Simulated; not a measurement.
## Run report: W, single-point calculation

The run: single-point calculation of W (Im-3m, 2 atoms in the cell). Method and program: DFT, r2SCAN, plane waves, PAW, no spin polarisation.

The structure derives from an entry of the Crystallography Open Database. Figures and captions count atoms from 1; the log counts them from 0 in places.

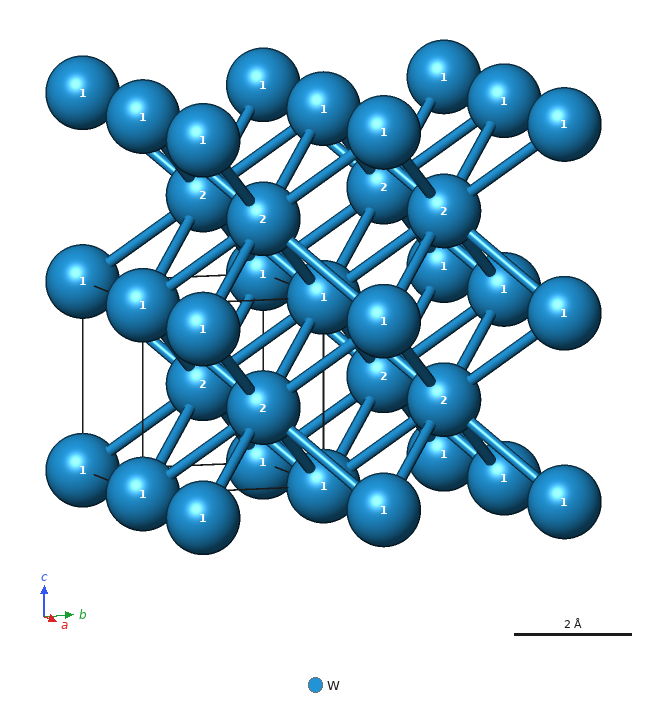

The structure as given in the input (ball-and-stick view of the cell of the calculation, set on other vectors, repeated 2 × 2 × 2, seen slightly off an axis; atoms are numbered from 1 in the order of the input). Near neighbours in the crystal (not all of them lie inside the picture): W has 8 W at 2.83 Å.

### Input file
```yaml
crystal:
  lattice:
    - [0.0, 0.0, 3.26618516]
    - [3.26618516, 0.0, 0.0]
    - [0.0, 3.26618516, 0.0]
  atoms:
    - { symbol: W, position: [0.0, 0.0, 0.0] }
    - { symbol: W, position: [0.5, 0.5, 0.5] }
  symmetry: { tolerance: 0.0003 }
kpoints:
  mp_grid: { grid: [3, 3, 3], shift: [0, 0, 0] }
magnetization:
  spin_polarized: false
scf:
  occupations: { method: fermi_dirac }
hamiltonian:
  pseudopotentials: { kind: paw }
  xc: r2scan
basis:
  ecutwfc: 500
output:
  forces: true
  stress: true
  eigenvalues: true
  write_density: true
  write_potential: true
  elf: true
  volumetric_format: npy
```

Hardware: 1 thread of AMD EPYC (Zen 4), 64 GiB of memory available, shared host.

Launched with:
```bash
dft run input.yaml --threads 1 --pin off --max-ram 2560MiB --backend cpu --events-out ev --progress --plain --runs-dir out
```

### Log
```
Engine: dft, x86_64-unknown-linux-gnu
Pseudopotentials: kind: paw
Pseudopotential: W, paw, valence charge 14, recommended cutoff 500 eV (meta_gga), W.paw
Functional definition: r2SCAN
  parameter k0 = 0.174
  parameter k1 = 0.065
  parameter a1 = 4.9479
  exchange = r2scan_x(k0 = k0, k1 = k1, a1 = a1)
  correlation = r2scan_c
Crystal: 2 atoms, lattice volume = 34.844 Å³
Basis set: ecut = 500 eV, 895 PW (Γ), exchange–correlation on 96×96×96 points (64 copies of the dense FFT grid, shifted against one another)
Bands: 18, of which v1, the nominal top of the filled ones, is band 14 counted from 1 (13 counted from 0)
Symmetry: 96 space group operations
Space group: Im-3m (ITA 229), of the structure as read, at distance tolerance 9.8e-4 Å
k-points: 4 of 27
Non-local potential: W, projectors of the file, l = 0: 3, l = 1: 2, l = 2: 2, l = 3: 1
PAW form: soft (Blöchl's): semilocal exchange-correlation on the pseudo side does not see the compensation charge
PAW frozen core: W, regenerated for the run's functional (the file was generated under x = pbe(κ = 0.804, μ = 0.2195149727645171), c = pbe(β = 0.06672455060314922))
PAW one-centre angular grid: W, 590 points (default); XC on 160 Gauss nodes
Initial density: superposition of atomic densities (neutral atoms: chi_scale 0, normalization atom), corrected by the library's trained network
Initial wavefunctions: pseudopotential atomic-orbital guess
Functional: x = r2scan, c = r2scan; τ floored in thin density (d = 2e-4 eV/Å³)
SCF iter   1: F=—  HF=-20794.174955 eV  |F-HF|=—  |Δ(HF+E_count)|=         —  Δρ=7.53e-3  dr2=8.75e-3  dr2_τ=7.52e-2  ethr=1.77e-3  ⟨swp⟩=5.0  Hψ=301  notcnv=0
preconditioner: auto → none  [insulator: Δε(μ)=0.430 eV  Ē_g=5.343 eV  σ=0.100 eV  W_gap=0.79  n_scr=6 (ndim 8)  ℏωp=21.8 eV  f_vac=0.000  D(μ)=0.85/eV (n_scr^D=6)  ε∞_Penn≈17.6]
SCF iter   2: F=—  HF=-20794.190466 eV  |F-HF|=—  |Δ(HF+E_count)|=   1.55e-2  Δρ=3.44e-3  dr2=1.63e-3  dr2_τ=1.71e-4  ethr=3.13e-5  ⟨swp⟩=2.0  Hψ=125  notcnv=0
SCF iter   3: F=—  HF=-20794.191493 eV  |F-HF|=—  |Δ(HF+E_count)|=   1.03e-3  Δρ=6.92e-4  dr2=7.10e-5  dr2_τ=2.26e-5  ethr=5.83e-6  ⟨swp⟩=2.0  Hψ=97  notcnv=0
SCF iter   4: F=—  HF=-20794.191532 eV  |F-HF|=—  |Δ(HF+E_count)|=   3.90e-5  Δρ=9.15e-5  dr2=7.96e-7  dr2_τ=4.68e-7  ethr=2.54e-7  ⟨swp⟩=2.2  Hψ=103  notcnv=0
iter 5 did not close the SCF: its close was put off for the readings that it lacked (scf_convergence_deferred on its scf_iter line)
SCF iter   5: F=-20794.191533 eV  HF=-20794.191533 eV  |F-HF|=1.63e-8  |Δ(HF+E_count)|=   6.75e-7  Δρ=1.41e-5  dr2=4.51e-8  dr2_τ=1.30e-8  ethr=2.84e-9  ⟨swp⟩=2.2  Hψ=122  notcnv=0
SCF iter   6: F=-20794.191533 eV  HF=-20794.191533 eV  |F-HF|=3.27e-10  |Δ(HF+E_count)|=   1.75e-9  Δρ=1.72e-6  dr2=2.89e-10  dr2_τ=6.84e-11  ethr=1.61e-10  ⟨swp⟩=5.8  Hψ=421  notcnv=0
SCF 1 converged in 6 iterations: F = -20794.191533 eV  dr2 = 2.89e-10
  greatest PAW one-centre occupation: 0.999 electrons in one spin orbital (limit 2), on the W atom at site 1 (counted from 0), in its partial waves of l = 0
SCF converged after 6 iterations
Free energy (F): -20794.191533 eV
Harris-Foulkes:  -20794.191533 eV  (|F-HF|=3.27e-10)
Internal energy: -20794.161166 eV  (E = F + TS)
E sigma→0 (E₀):  -20794.176349 eV
Entropy (-TS):   -0.030367 eV (-15.184 meV/atom)
Fermi energy:    19.934402 eV
--- Per-component energies (eV) ---
  E_band       = -254.560204
  E_kinetic    = 892.942230
  E_local      = -1329.834031  (includes V_loc(G=0)·N_el)
  E_nonlocal   = 1.659712
  E_hartree    = 467.536548
  E_xc         = -494.956162
  E_vxc        = -515.328590  (∫ρ·V_xc dr)
  E_paw        = -17185.649648  (= ΣΔE_a)
  E_vpaw       = -265.685023  (= ΣTr[D̂ρ^β])
  E_aug_tail   = -0.000101  (compensation charges beyond the density's cutoff)
  E_vtau       = 26.612643  (kinetic-family band-sum trace: ∫τ·v_τ [+ j·A + Jᵃ·Aᵃ] dr)
  E_ewald      = -3144.683816
  E_core_change = -1.175898  (= ΣΔE_core)
  E_smearing   = -0.030367  (= −TS)
  E_closure    = 0.000000  (closes the sum)
  Σ components = -20794.191533   (vs F -20794.191533, Δ=0.00e0)
--- Forces (eV/Å), atoms counted from 1 ---
  atom   1  W      0.00000000    -0.00000000    -0.00000000
  atom   2  W      0.00000000    -0.00000000     0.00000000
  max |Σ_I F_I| component: 1.80e-29 eV/Å
--- Stress (GPa, compression-positive) ---
      -24.200861      -0.000000       0.000000
       -0.000000     -24.200861       0.000000
       -0.000000      -0.000000     -24.200861
  P = ⅓ Tr σ = -24.2009 GPa (-242.009 kbar)
--- Band table (eV) ---
  k-point 0: bands = ["-55.9939", "-55.8224", "-19.7458", "-19.7458", "-19.7458", "-19.0343", "-19.0343", "-19.0343", "10.5715", "14.8683", "14.8683", "19.0288", "19.0288", "19.0288", "22.4534", "22.4534", "24.8297", "24.8297"]
  k-point 1: bands = ["-55.9467", "-55.8608", "-19.7010", "-19.5629", "-19.5629", "-19.3506", "-19.2067", "-19.2067", "12.8526", "15.8515", "16.1996", "19.0553", "19.0553", "19.7180", "20.1536", "20.9646", "20.9646", "22.9452"]
  k-point 2: bands = ["-55.9205", "-55.8776", "-19.9679", "-19.8005", "-19.4626", "-19.2841", "-19.2214", "-19.0365", "13.8647", "15.1851", "17.3193", "18.0607", "18.0709", "18.6175", "20.5920", "22.1108", "22.8421", "23.2576"]
  k-point 3: bands = ["-55.9051", "-55.8836", "-19.8306", "-19.7328", "-19.7328", "-19.2665", "-19.2665", "-19.1622", "15.8577", "16.0582", "16.9879", "16.9879", "17.5287", "17.5287", "22.8366", "22.8366", "22.8847", "22.8847"]
```

### File rho_z.tsv
```
# z_ang	rho[e/angstrom^3]
# format = dft-planar-average/11
# lattice	0.000000000	0.000000000	3.266185160
# lattice	3.266185160	0.000000000	0.000000000
# lattice	0.000000000	3.266185160	0.000000000
# sites	2
# site	74	0.000000000	0.000000000	0.000000000
# site	74	1.633092580	1.633092580	1.633092580
0.000000	1.033433e0
0.136091	1.020476e0
0.272182	9.637990e-1
0.408273	8.432864e-1
0.544364	6.834296e-1
0.680455	5.470133e-1
0.816546	4.936622e-1
0.952637	5.470133e-1
1.088728	6.834296e-1
1.224819	8.432864e-1
1.360910	9.637990e-1
1.497002	1.020476e0
1.633093	1.033433e0
1.769184	1.020476e0
1.905275	9.637990e-1
2.041366	8.432864e-1
2.177457	6.834296e-1
2.313548	5.470133e-1
2.449639	4.936622e-1
2.585730	5.470133e-1
2.721821	6.834296e-1
2.857912	8.432864e-1
2.994003	9.637990e-1
3.130094	1.020476e0
```

### Key numbers

| quantity | value |
| --- | --- |
| outcome | converged |
| space group (tolerance 0.01 Å) | Im-3m (229) |
| electrons treated | 28 |
| free energy | −20794.1915 eV |
| Fermi energy | 19.934 eV |
| pressure | −24.20 GPa |
| largest force (length of the vector) | under 0.001 eV/Å |
| wall time | 0.71 s |
| peak memory | 0.37 GiB |

### Notes

Settings chosen away from the usual ones: kpoints.mp_grid.grid set to [3, 3, 3] (from [6, 6, 6]). These settings are looser than, or depart from, a standard set-up, so the numbers are not reference values for this system. Spin–orbit coupling is left out, which matters for W.
